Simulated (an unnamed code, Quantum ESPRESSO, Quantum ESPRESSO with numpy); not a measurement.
# Quantum ESPRESSO and the unnamed code on the carriers of WO3, part 3 of 5

Wanted: the same band-edge quantities of WO3 from two programs at one cell.

Quantum ESPRESSO 7.5 and the unnamed code; DFT PBEsol, scalar-relativistic, plane waves, PseudoDojo stringent norm-conserving pseudopotentials (the session's first sound run).

So far. Step 2 (Ground state, Quantum ESPRESSO): At this level the gap is 0.60 eV on the k-mesh of the self-consistent run, which can miss the band edges. Step 4 (Effective masses, Quantum ESPRESSO): The refined gap is 0.598 eV, within a few meV of the value on the ground-state mesh. The valence top is threefold here, which spin–orbit coupling would split.

## (5) Transport from the interpolated bands, Quantum ESPRESSO

The bands are interpolated by star functions and summed on a fine mesh. With rigid bands and one relaxation time τ, the Seebeck coefficient is free of τ and the conductivities scale with it.

This step: DFT PBEsol, scalar-relativistic, plane waves, PseudoDojo stringent norm-conserving pseudopotentials (Quantum ESPRESSO with numpy post-processing).

Numbers from this step:

```yaml
hole_density_of_states_mass_at_300_k: 10.4 m_e, all valleys
electron_density_of_states_mass_at_300_k: 1.79 m_e, all valleys; rough where light
gap_used: 0.5984 eV
```

Mean of the diagonal. The Seebeck coefficient by n-type doping:

```
n-type doping (cm^-3)  300 K (μV/K)  600 K (μV/K)  900 K (μV/K)
               1.0e17          -772          -442          -305
               1.0e18          -574          -478          -308
               3.0e18          -479          -496          -314
               1.0e19          -376          -443          -329
               3.0e19          -284          -355          -337
               1.0e20             -          -254          -285
               3.0e20          -106          -164          -199
               1.0e21         -39.6         -76.3          -106
```

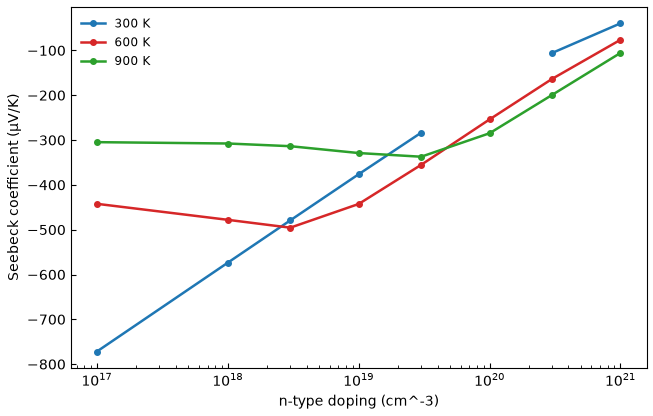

Seebeck coefficient, plotted against n-type doping.

Mean of the diagonal. Table of Seebeck coefficient by p-type doping:

```
p-type doping (cm^-3)  300 K (μV/K)  600 K (μV/K)  900 K (μV/K)
               1.0e17           958          -431          -304
               1.0e18           768          -360          -301
               3.0e18           674          -130          -293
               1.0e19           570           384          -259
               3.0e19           475           501          -119
               1.0e20           371           428           246
               3.0e20           277           336           340
               1.0e21           174           233           265
```

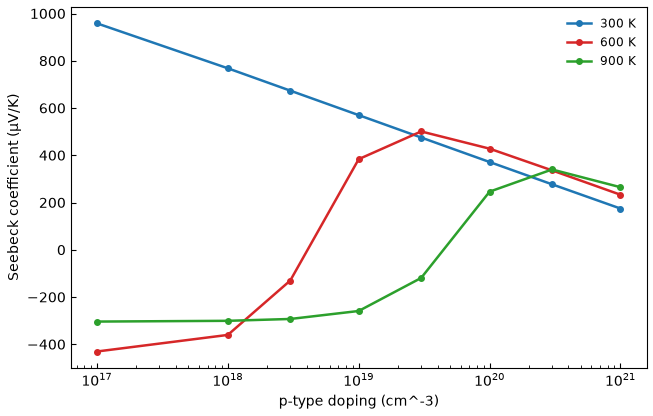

Seebeck coefficient, plotted against p-type doping.

The hot, lightly doped rows show conduction by both carriers. Its onset is set by the gap, which a semilocal level does not get right.

Settings: bands on 16×16×16 points, 1115 star functions (5 a point), sums on 96×96×96; no shift of the gap.

## (6) Deformation potentials, Quantum ESPRESSO

Levels of different cells share no zero. Differences between bands need none; single edges are taken against the potential at the nuclei and a deep semicore band.

This step gave:

| Property | Result |
| --- | --- |
| bulk modulus | 248.3 GPa |
| conduction volume potential | 2.77 eV, from the deepest semicore band |
| valence volume potential | 4.079 eV, from the deepest semicore band |
| C11 | 652.1 GPa |
| C12 | 45.8 GPa |
| C44 | 70.3 GPa |
| effective acoustic potentials | 2.77 eV, electrons, as the scattering model takes them: the volume part, with a shear part where a uniaxial potential or b and d were obtained; below cubic symmetry the r.m.s. over the strain directions that were run, each counted once |
| volume deformation potential of the gap | -1.309 eV, dE_gap/dlnV |
| pressure coefficient of the gap | 5.3 meV/GPa |

Central differences at +-0.01; hydro per unit volume strain; trig: xy = yz = xz; mean over a degenerate set; potential at the nuclei: smooth potential under a Gaussian of 0.2 Å, mean over atoms; neither reference gives absolute potentials. Deformation, by row:

```
strain        band  point  kx (Å⁻¹)  ky (Å⁻¹)  kz (Å⁻¹)  dE/d(strain), from the electrostatic potential at the nuclei (eV)  the same from the deepest semicore band (eV)  lowest branch less the mean (eV)  highest branch less the mean (eV)
 hydro  conduction      Γ         0         0         0                                                              0.383                                          2.77                                 0                                  0
 hydro     valence      R    -0.828    -0.828    -0.828                                                              1.691                                         4.079                                 0                                  0
    zz  conduction      Γ         0         0         0                                                              0.382                                         2.772                            -0.748                              0.374
    zz     valence      R    -0.828    -0.828    -0.828                                                              1.692                                         4.082                            -2.513                              1.256
  trig  conduction      Γ         0         0         0                                                             -0.006                                        -0.002                            -0.113                              0.226
  trig     valence      R    -0.828    -0.828    -0.828                                                              0.005                                         0.009                            -0.286                              0.143
```

One per cent more volume, by uniform scaling, moves the gap of 0.60 eV by -13 meV.

## (7) Zone-centre phonons and dielectric response, Quantum ESPRESSO

Polar scattering is set by the two dielectric constants and the longitudinal optical modes, which linear response at the zone centre gives.

This step: DFT PBEsol, scalar-relativistic, plane waves, PseudoDojo stringent norm-conserving pseudopotentials (Quantum ESPRESSO 7.5).

Input file ph.in:

```
phonons
&INPUTPH
  prefix = 'x'
  outdir = './tmp'
  fildyn = 'g.dyn'
  tr2_ph = 1.0d-16
  epsil  = .true.
/
0.000000000 0.000000000 0.000000000
```

Input file scf.in:

```
&CONTROL
  calculation = 'scf'
  prefix      = 'x'
  outdir      = './tmp'
  pseudo_dir  = './pseudo'
  tprnfor     = .true.
  tstress     = .true.
/
&SYSTEM
  ibrav       = 0
  nat         = 4
  ntyp        = 2
  ecutwfc     = 92.0
  occupations = 'fixed'
  nbnd        = 18
/
&ELECTRONS
  conv_thr         = 1.0d-12
  mixing_beta      = 0.7
  electron_maxstep = 100
/
ATOMIC_SPECIES
 W     183.8400  W.upf
 O      15.9990  O.upf
CELL_PARAMETERS angstrom
     3.796187789    0.000000000    0.000000000
     0.000000000    3.796187789    0.000000000
     0.000000000    0.000000000    3.796187789
ATOMIC_POSITIONS crystal
 W      0.000000000   0.000000000   0.000000000
 O      0.000000000   0.000000000   0.500000000
 O      0.000000000   0.500000000   0.000000000
 O      0.500000000   0.000000000   0.000000000
K_POINTS automatic
 8 8 8 0 0 0
```

Command:

```console
> OMP_NUM_THREADS=1 mpirun -n 4 ph.x -nk 4 -in ph.in > ph.out
```

The log of the run:

```text
[banner, memory and clock lines left out]
Program PHONON v.7.5

     ./tmp/x.save/

     IMPORTANT: XC functional enforced from input :
     Exchange-correlation= PBESOL
                           (   1   4  10   8   0   0   0)
     Any further DFT definition will be discarded
     Please, verify this is what you really want

     G-vector sticks info

     Reading collected, re-writing distributed wavefunctions in ./tmp/

     Number and degeneracy of irreps per q-point
       N         xq(1)         xq(2)         xq(3)   N irreps
       1   0.000000000   0.000000000   0.000000000       4
        3   3   3   3

     Calculation of q =    0.0000000   0.0000000   0.0000000

     phonons

     bravais-lattice index     =            0
     lattice parameter (alat)  =       7.1738  a.u.
     unit-cell volume          =     369.1813 (a.u.)^3
     number of atoms/cell      =            4
     number of atomic types    =            2
     kinetic-energy cut-off    =      92.0000  Ry
     charge density cut-off    =     368.0000  Ry
     convergence threshold     =      1.0E-16
     beta                      =       0.7000
     number of iterations used =            4
     Exchange-correlation= PBESOL
                           (   1   4  10   8   0   0   0)

     celldm(1)=    7.17376  celldm(2)=    0.00000  celldm(3)=    0.00000
     celldm(4)=    0.00000  celldm(5)=    0.00000  celldm(6)=    0.00000

     crystal axes: (cart. coord. in units of alat)
               a(1) = (  1.0000  0.0000  0.0000 )
               a(2) = (  0.0000  1.0000  0.0000 )
               a(3) = (  0.0000  0.0000  1.0000 )

     reciprocal axes: (cart. coord. in units 2 pi/alat)
               b(1) = (  1.0000  0.0000  0.0000 )
               b(2) = (  0.0000  1.0000  0.0000 )
               b(3) = (  0.0000  0.0000  1.0000 )

     Atoms inside the unit cell:

     Cartesian axes

     site n.  atom      mass           positions (alat units)
        1  W     183.8400   tau(    1) = (    0.00000    0.00000    0.00000  )
        2  O      15.9990   tau(    2) = (    0.00000    0.00000    0.50000  )
        3  O      15.9990   tau(    3) = (    0.00000    0.50000    0.00000  )
        4  O      15.9990   tau(    4) = (    0.50000    0.00000    0.00000  )

     Computing dynamical matrix for
                    q = (   0.0000000   0.0000000   0.0000000 )

     49 Sym.Ops. (with q -> -q+G )

     G cutoff =  479.7127  (  43819 G-vectors)     FFT grid: ( 45, 45, 45)
     number of k points=    35
                       cart. coord. in units 2pi/alat
        k(    1) = (   0.0000000   0.0000000   0.0000000), wk =   0.0039062
        k(    2) = (   0.0000000   0.0000000   0.1250000), wk =   0.0234375
        k(    3) = (   0.0000000   0.0000000   0.2500000), wk =   0.0234375
        k(    4) = (   0.0000000   0.0000000   0.3750000), wk =   0.0234375
        k(    5) = (   0.0000000   0.0000000  -0.5000000), wk =   0.0117188
        k(    6) = (   0.0000000   0.1250000   0.1250000), wk =   0.0468750
        k(    7) = (   0.0000000   0.1250000   0.2500000), wk =   0.0937500
        k(    8) = (   0.0000000   0.1250000   0.3750000), wk =   0.0937500
        k(    9) = (   0.0000000   0.1250000  -0.5000000), wk =   0.0468750
        k(   10) = (   0.0000000   0.2500000   0.2500000), wk =   0.0468750
        k(   11) = (   0.0000000   0.2500000   0.3750000), wk =   0.0937500
        k(   12) = (   0.0000000   0.2500000  -0.5000000), wk =   0.0468750
        k(   13) = (   0.0000000   0.3750000   0.3750000), wk =   0.0468750
        k(   14) = (   0.0000000   0.3750000  -0.5000000), wk =   0.0468750
        k(   15) = (   0.0000000  -0.5000000  -0.5000000), wk =   0.0117188
        k(   16) = (   0.1250000   0.1250000   0.1250000), wk =   0.0312500
[...]
k(   28) = (   0.2500000   0.2500000  -0.5000000), wk =   0.0468750
        k(   29) = (   0.2500000   0.3750000   0.3750000), wk =   0.0937500
        k(   30) = (   0.2500000   0.3750000  -0.5000000), wk =   0.0937500
        k(   31) = (   0.2500000  -0.5000000  -0.5000000), wk =   0.0234375
        k(   32) = (   0.3750000   0.3750000   0.3750000), wk =   0.0312500
        k(   33) = (   0.3750000   0.3750000  -0.5000000), wk =   0.0468750
        k(   34) = (   0.3750000  -0.5000000  -0.5000000), wk =   0.0234375
        k(   35) = (  -0.5000000  -0.5000000  -0.5000000), wk =   0.0039062

     PseudoPot. # 1 for W  read from file:
     ./pseudo/W.upf
     Pseudo is Norm-conserving + core correction, Zval = 14.0
     Using radial grid of 1396 points,  8 beta functions with:
                l(1) =   0
                l(2) =   0
                l(3) =   1
                l(4) =   1
                l(5) =   2
                l(6) =   2
                l(7) =   3
                l(8) =   3

     PseudoPot. # 2 for O  read from file:
     ./pseudo/O.upf
     Pseudo is Norm-conserving + core correction, Zval =  6.0
     Using radial grid of  936 points,  5 beta functions with:
                l(1) =   0
                l(2) =   0
                l(3) =   1
                l(4) =   1
                l(5) =   2

     Mode symmetry, O_h (m-3m)  point group:

     Electric field:
     Dielectric constant
     Born effective charges as d Force / d E

     Atomic displacements:
     There are    4 irreducible representations

     Representation     1      3 modes -  To be done

     Representation     2      3 modes -  To be done

     Representation     3      3 modes -  To be done

     Representation     4      3 modes -  To be done

     Alpha used in Ewald sum =   2.8000

     Electric Fields Calculation

      thresh= 1.000E-02 alpha_mix =  0.700 |ddv_scf|^2 =  3.484E-08

      thresh= 1.867E-05 alpha_mix =  0.700 |ddv_scf|^2 =  3.705E-09

      thresh= 6.087E-06 alpha_mix =  0.700 |ddv_scf|^2 =  5.192E-10

      thresh= 2.279E-06 alpha_mix =  0.700 |ddv_scf|^2 =  1.512E-11

      thresh= 3.889E-07 alpha_mix =  0.700 |ddv_scf|^2 =  1.864E-13

      thresh= 4.318E-08 alpha_mix =  0.700 |ddv_scf|^2 =  3.838E-15

      thresh= 6.195E-09 alpha_mix =  0.700 |ddv_scf|^2 =  1.232E-16

      thresh= 1.110E-09 alpha_mix =  0.700 |ddv_scf|^2 =  3.481E-18

     End of electric fields calculation

          Dielectric constant in cartesian axis

          (       9.722881988       0.000000000       0.000000000 )
          (       0.000000000       9.722881988       0.000000000 )
          (       0.000000000       0.000000000       9.722881988 )

          Effective charges (d Force / dE) in cartesian axis without acoustic sum rule applied (asr)

           atom    1  W     Mean Z*:       13.49922
      Ex  (       13.49922        0.00000        0.00000 )
      Ey  (        0.00000       13.49922        0.00000 )
      Ez  (        0.00000        0.00000       13.49922 )
           atom    2  O     Mean Z*:       -4.51251
      Ex  (       -1.82376        0.00000        0.00000 )
      Ey  (        0.00000       -1.82376        0.00000 )
      Ez  (        0.00000        0.00000       -9.89001 )
           atom    3  O     Mean Z*:       -4.51251
      Ex  (       -1.82376        0.00000        0.00000 )
      Ey  (        0.00000       -9.89001        0.00000 )
      Ez  (        0.00000        0.00000       -1.82376 )
           atom    4  O     Mean Z*:       -4.51251
      Ex  (       -9.89001        0.00000        0.00000 )
      Ey  (        0.00000       -1.82376        0.00000 )
      Ez  (        0.00000        0.00000       -1.82376 )

          Effective charges Sum: Mean:       -0.03831
             -0.03831        0.00000        0.00000
              0.00000       -0.03831        0.00000
              0.00000        0.00000       -0.03831

          Effective charges (d Force / dE) in cartesian axis with asr applied:
           atom    1  W     Mean Z*:       13.50880
      E*x (       13.50880        0.00000        0.00000 )
      E*y (        0.00000       13.50880        0.00000 )
      E*z (        0.00000        0.00000       13.50880 )
           atom    2  O     Mean Z*:       -4.50293
      E*x (       -1.81418        0.00000        0.00000 )
      E*y (        0.00000       -1.81418        0.00000 )
      E*z (        0.00000        0.00000       -9.88043 )
           atom    3  O     Mean Z*:       -4.50293
      E*x (       -1.81418        0.00000        0.00000 )
      E*y (        0.00000       -9.88043        0.00000 )
      E*z (        0.00000        0.00000       -1.81418 )
           atom    4  O     Mean Z*:       -4.50293
      E*x (       -9.88043        0.00000        0.00000 )
      E*y (        0.00000       -1.81418        0.00000 )
      E*z (        0.00000        0.00000       -1.81418 )

     Representation #   1 modes #   1   2   3

     Self-consistent Calculation

      thresh= 1.000E-02 alpha_mix =  0.700 |ddv_scf|^2 =  8.276E-07

      thresh= 9.097E-05 alpha_mix =  0.700 |ddv_scf|^2 =  1.832E-07

      thresh= 4.280E-05 alpha_mix =  0.700 |ddv_scf|^2 =  1.098E-10

      thresh= 1.048E-06 alpha_mix =  0.700 |ddv_scf|^2 =  4.555E-12

      thresh= 2.134E-07 alpha_mix =  0.700 |ddv_scf|^2 =  2.821E-14

      thresh= 1.680E-08 alpha_mix =  0.700 |ddv_scf|^2 =  8.887E-16

      thresh= 2.981E-09 alpha_mix =  0.700 |ddv_scf|^2 =  1.421E-17

     End of self-consistent calculation

     Convergence has been achieved

     Representation #   2 modes #   4   5   6

     Self-consistent Calculation

      thresh= 1.000E-02 alpha_mix =  0.700 |ddv_scf|^2 =  4.734E-07

[...]
End of self-consistent calculation

     Convergence has been achieved

     Representation #   3 modes #   7   8   9

     Self-consistent Calculation

[...]
thresh= 5.189E-09 alpha_mix =  0.700 |ddv_scf|^2 =  1.201E-16

      thresh= 1.096E-09 alpha_mix =  0.700 |ddv_scf|^2 =  1.550E-18

     End of self-consistent calculation

     Convergence has been achieved

     Representation #   4 modes #  10  11  12

     Self-consistent Calculation

      thresh= 1.000E-02 alpha_mix =  0.700 |ddv_scf|^2 =  2.281E-07

      thresh= 4.776E-05 alpha_mix =  0.700 |ddv_scf|^2 =  1.793E-09

      thresh= 4.234E-06 alpha_mix =  0.700 |ddv_scf|^2 =  2.931E-11

      thresh= 5.414E-07 alpha_mix =  0.700 |ddv_scf|^2 =  2.683E-13

      thresh= 5.180E-08 alpha_mix =  0.700 |ddv_scf|^2 =  8.639E-16

      thresh= 2.939E-09 alpha_mix =  0.700 |ddv_scf|^2 =  2.448E-17

     End of self-consistent calculation

     Convergence has been achieved

     Number of q in the star =    1
     List of q in the star:
          1   0.000000000   0.000000000   0.000000000

          Dielectric constant in cartesian axis

          (       9.722881988       0.000000000       0.000000000 )
          (       0.000000000       9.722881988       0.000000000 )
          (       0.000000000       0.000000000       9.722881988 )

          Effective charges (d Force / dE) in cartesian axis without acoustic sum rule applied (asr)

           atom    1  W     Mean Z*:       13.49922
      Ex  (       13.49922        0.00000        0.00000 )
      Ey  (        0.00000       13.49922        0.00000 )
      Ez  (        0.00000        0.00000       13.49922 )
           atom    2  O     Mean Z*:       -4.51251
      Ex  (       -1.82376        0.00000        0.00000 )
      Ey  (        0.00000       -1.82376        0.00000 )
      Ez  (        0.00000        0.00000       -9.89001 )
           atom    3  O     Mean Z*:       -4.51251
      Ex  (       -1.82376        0.00000        0.00000 )
      Ey  (        0.00000       -9.89001        0.00000 )
      Ez  (        0.00000        0.00000       -1.82376 )
           atom    4  O     Mean Z*:       -4.51251
      Ex  (       -9.89001        0.00000        0.00000 )
      Ey  (        0.00000       -1.82376        0.00000 )
      Ez  (        0.00000        0.00000       -1.82376 )

          Effective charges Sum: Mean:       -0.03831
             -0.03831        0.00000        0.00000
              0.00000       -0.03831        0.00000
              0.00000        0.00000       -0.03831

          Effective charges (d Force / dE) in cartesian axis with asr applied:
           atom    1  W     Mean Z*:       13.50880
      E*x (       13.50880        0.00000        0.00000 )
      E*y (        0.00000       13.50880        0.00000 )
      E*z (        0.00000        0.00000       13.50880 )
           atom    2  O     Mean Z*:       -4.50293
      E*x (       -1.81418        0.00000        0.00000 )
      E*y (        0.00000       -1.81418        0.00000 )
      E*z (        0.00000        0.00000       -9.88043 )
           atom    3  O     Mean Z*:       -4.50293
      E*x (       -1.81418        0.00000        0.00000 )
      E*y (        0.00000       -9.88043        0.00000 )
      E*z (        0.00000        0.00000       -1.81418 )
           atom    4  O     Mean Z*:       -4.50293
      E*x (       -9.88043        0.00000        0.00000 )
      E*y (        0.00000       -1.81418        0.00000 )
      E*z (        0.00000        0.00000       -1.81418 )

     Diagonalizing the dynamical matrix

     q = (    0.000000000   0.000000000   0.000000000 )

 **************************************************************************
     freq (    1) =      -8.314045 [THz] =    -277.326677 [cm-1]
     freq (    2) =      -8.314045 [THz] =    -277.326677 [cm-1]
     freq (    3) =      -8.314045 [THz] =    -277.326677 [cm-1]
     freq (    4) =       0.079020 [THz] =       2.635818 [cm-1]
     freq (    5) =       0.079020 [THz] =       2.635818 [cm-1]
     freq (    6) =       0.079020 [THz] =       2.635818 [cm-1]
     freq (    7) =       6.823653 [THz] =     227.612577 [cm-1]
     freq (    8) =       6.823653 [THz] =     227.612577 [cm-1]
     freq (    9) =       6.823653 [THz] =     227.612577 [cm-1]
     freq (   10) =      17.211187 [THz] =     574.103400 [cm-1]
     freq (   11) =      17.211187 [THz] =     574.103400 [cm-1]
     freq (   12) =      17.211187 [THz] =     574.103400 [cm-1]
 **************************************************************************

     Mode symmetry, O_h (m-3m)  point group:

     freq (   1-   3) =       -277.3  [cm-1]   --> T_1u G_15  G_4- I
     freq (   4-   6) =          2.6  [cm-1]   --> T_1u G_15  G_4- I
     freq (   7-   9) =        227.6  [cm-1]   --> T_2u G_25  G_5-
     freq (  10-  12) =        574.1  [cm-1]   --> T_1u G_15  G_4- I
```

ε∞:

```
9.72 0.00 0.00
0.00 9.72 0.00
0.00 0.00 9.72
```

Born charge (rows field, columns displacement), before the sum rule (e), principal values of the symmetric part by kind of site:

```
atom  atoms with these values    low  middle   high   mean
  W1                        1  13.50   13.50  13.50  13.50
  O2                        3  -9.89   -1.82  -1.82  -4.51
```

In full for W1:

```
13.50  0.00  0.00
 0.00 13.50  0.00
 0.00  0.00 13.50
```

(Part 3 of 5 ends here.)

[Launcher and loader lines and one remark on files are left out of these logs.]

[Logs are printed without paths, hosts, clocks, repeated set-up lines and the standing remarks that a program may print on its own settings, such as how far it seeks lower states.]

[Hosts, paths, dates, database ids (printed as entryN), source tags and the programs' standing remarks are cut or masked in the printed files.]
